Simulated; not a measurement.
# ZnSnAs₂ seen along its three axes

ZnSnAs₂ (space group I4̄2d, No. 122); a = 5.780 Å and c = 11.621 Å. Cell and atoms were relaxed with LDA.

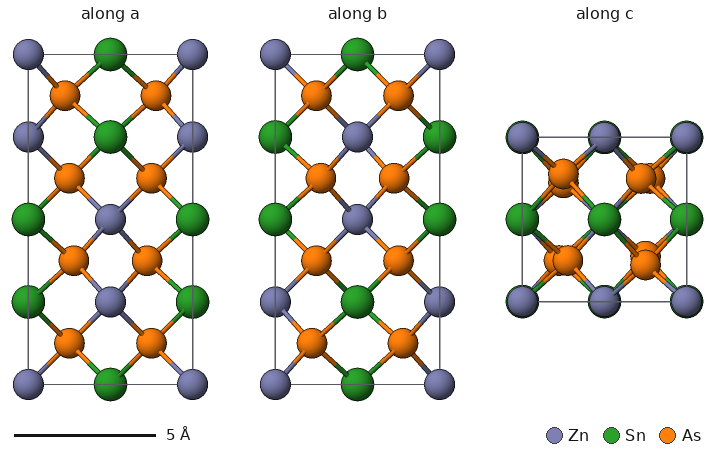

Down c the outline of the cell is a square, 5.78 Å on a side. The other two views show the cell's height c = 11.62 Å.

Atoms that lie behind one another merge in such a view: the 31 balls drawn show at 23 places down a, 23 places down b and 17 places down c.

The run (cell relaxation, LDA, ZnSnAs2, 8 atoms, k-mesh 10×10×10, cutoff 420 eV) took 80 s on 4 threads of Intel Xeon Platinum 8559C (Emerald Rapids), shared host.
